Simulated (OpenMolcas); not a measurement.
# SiH3Cl (chlorosilane): PBE0/def2-TZVPP

Aim: the vertical singlet–triplet gap of SiH3Cl (chlorosilane) at PBE0/def2-TZVPP, from 2 runs. 

The results are computed with OpenMolcas 26.06.

**What was measured.**

From NIST CCCBDB, for the gas: dipole moment 1.31 D.

The runs below are set against these values where they give the same quantity.

## 1. The structure to begin with

SiH3Cl has 5 atoms, charge 0, and is taken as a singlet. SMILES: `[SiH3]Cl`. The coordinates come from a PBE0-D4/def2-TZVP relaxation.

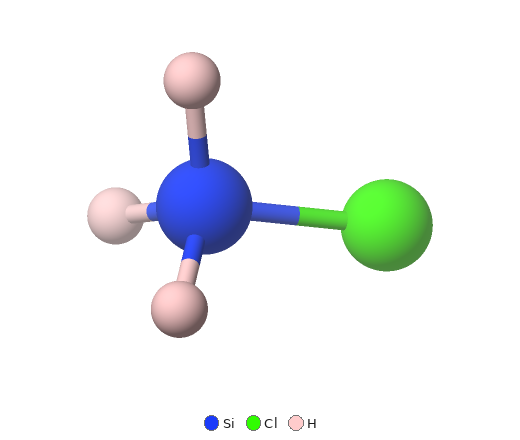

Viewed from a chosen angle; silicon blue, chlorine green, hydrogen pink.

## 2. Energy and forces at PBE0/def2-TZVPP

File coord.xyz:

```xyz
5

Si    -0.112000     0.018600    -0.030900
Cl     1.838300    -0.513500     0.329900
H     -0.950900    -0.488300     1.079100
H     -0.534700    -0.585700    -1.314900
H     -0.190800     1.495400    -0.104700
```

File job.inp:

```
&GATEWAY
 BasLib=$CurrDir
 Coord=coord.xyz
 Basis=def2-TZVPP
 Group=NoSym

&SEWARD
 GridInput
 Grid=UltraFine
 End of Grid

&SCF
 KSDFT=PBE0
 PrOrbitals=0

&ALASKA
```

The basis set def2-TZVPP is read from a file made from the Basis Set Exchange's data (not shown).

Command:

```bash
$ export MOLCAS_MEM=1860
$ pymolcas job.inp > job.log
```

What it wrote:

```text
--- Start Module: gateway ---
[...]
--- Stop Module: gateway /rc=_RC_ALL_IS_WELL_ ---
[...]
      Basis functions          126
[...]
--- Start Module: scf ---
[...]
       Convergence after  10 Iterations
[...]
::    Total KS-DFT energy                            -751.2792019964
[...]
      Total spin, S                                     0.0000000000
[...]
      Total electronic charge=   34.000000
      Total            charge=   -0.000000
[...]
      Dipole Moment (debye):
      Origin of the operator (angstrom)=    0.9013   -0.2579    0.1566
                   X= -1.1983E+00               Y=  3.2702E-01               Z= -2.2186E-01           Total=  1.2617E+00
      Quadrupole Moment (debye*angstrom):
[...]
--- Stop Module: scf /rc=_RC_ALL_IS_WELL_ ---
[...]
--- Start Module: alaska ---
[...]
 *              Molecular gradients               *
 **************************************************
  Irreducible representation: a
 ------------------------------------------------------------------------------------------
                              X                       Y                       Z
 ------------------------------------------------------------------------------------------
  SI1               1.43556089959418E-04   -2.60470607611474E-05   -1.01686724454098E-05
  CL2              -1.29270023400352E-04    3.34873950507131E-05   -2.11998175561057E-05
  H3               -5.58036938169693E-05   -8.20710709978911E-05    1.53677025666710E-04
  H4                2.94207223139331E-06   -7.73685645547584E-05   -1.24284273103736E-04
  H5                3.85755550998956E-05    1.51999301284622E-04    1.97573743548896E-06
 ------------------------------------------------------------------------------------------
--- Stop Module: alaska /rc=_RC_ALL_IS_WELL_ ---
[...]
```

It took 38 s on 1 thread of Arm Neoverse V1, shared host; peak memory 0.85 GiB.

## 3. The triplet at the same level

coord.xyz is that of step 2.

File job.inp:

```
* ClH3Si Kohn-Sham DFT

&gateway
  baslib = $CurrDir
  coord = coord.xyz
  basis = def2-TZVPP
  group = NoSym

&seward
  gridinput
  Grid=UltraFine
  End of Grid

&scf
  uhf
  spin = 3
  ksdft = PBE0
  prorbitals = 0

&alaska
```

The basis set def2-TZVPP is read from a file made from the Basis Set Exchange's data (not shown).

Command:

```bash
$ export MOLCAS_MEM=1860
$ pymolcas job.inp > job.log
```

What it wrote:

```text
--- Start Module: gateway ---
[...]
--- Stop Module: gateway /rc=_RC_ALL_IS_WELL_ ---
[...]
      Basis functions          126
[...]
--- Start Module: scf ---
[...]
       Convergence after  32 Iterations
[...]
::    Total KS-DFT energy                            -751.0203710191
[...]
      Total spin, S                                     1.0020406737
[...]
      Total electronic charge=   34.000000
      Total            charge=   -0.000000
[...]
      Dipole Moment (debye):
      Origin of the operator (angstrom)=    0.9013   -0.2579    0.1566
                   X=  1.0631E+00               Y= -5.3889E-01               Z=  6.2458E-01           Total=  1.3456E+00
      Quadrupole Moment (debye*angstrom):
[...]
--- Stop Module: scf /rc=_RC_ALL_IS_WELL_ ---
[...]
--- Start Module: alaska ---
[...]
 *              Molecular gradients               *
 **************************************************
  Irreducible representation: a
 ------------------------------------------------------------------------------------------
                              X                       Y                       Z
 ------------------------------------------------------------------------------------------
  SI1               6.49994676735322E-02   -3.28883941403677E-02    3.80653210172766E-02
  CL2              -7.64535380952935E-02    2.17350273946595E-02   -1.56503687268299E-02
  H3                9.90473252684376E-03    5.53685511106861E-03   -1.23373524024983E-02
  H4                1.68028918432261E-03    8.28303923628804E-03   -1.85218715764446E-03
  H5               -1.30951289281755E-04   -2.66652760165975E-03   -8.22541273035693E-03
 ------------------------------------------------------------------------------------------
--- Stop Module: alaska /rc=_RC_ALL_IS_WELL_ ---
[...]
```

Run time: 2 min. Hardware: 1 thread of Arm Neoverse V1, shared host; peak memory 0.85 GiB.

## 4. Outcome

At PBE0/def2-TZVPP:

| quantity | value |
| --- | --- |
| singlet: total energy | -751.27920 Eh |
| singlet: dipole moment | 1.26 D |
| singlet: HOMO energy | -9.03 eV |
| singlet: LUMO energy | -0.09 eV |
| singlet: HOMO–LUMO gap | 8.94 eV |
| singlet: largest force on an atom | 0.009 eV/Å |
| triplet: total energy | -751.02037 Eh |
| triplet: dipole moment | 1.35 D |
| triplet: HOMO energy (highest over α and β) | -2.39 eV |
| triplet: ⟨S²⟩ | 2.006 |
| triplet: largest force on an atom | 4.226 eV/Å |
| vertical energy of the triplet above the singlet | 7.043 eV |

**Reading.** At this shape the triplet lies 7.04 eV (162 kcal/mol) above the singlet. Mulliken charges (singlet) run from -0.25 on Cl2 to +0.38 on Si1. At PBE0/def2-TZVPP: The measured dipole moment is 1.31 D (NIST CCCBDB); the computed value is 0.05 D (4 %) too low.
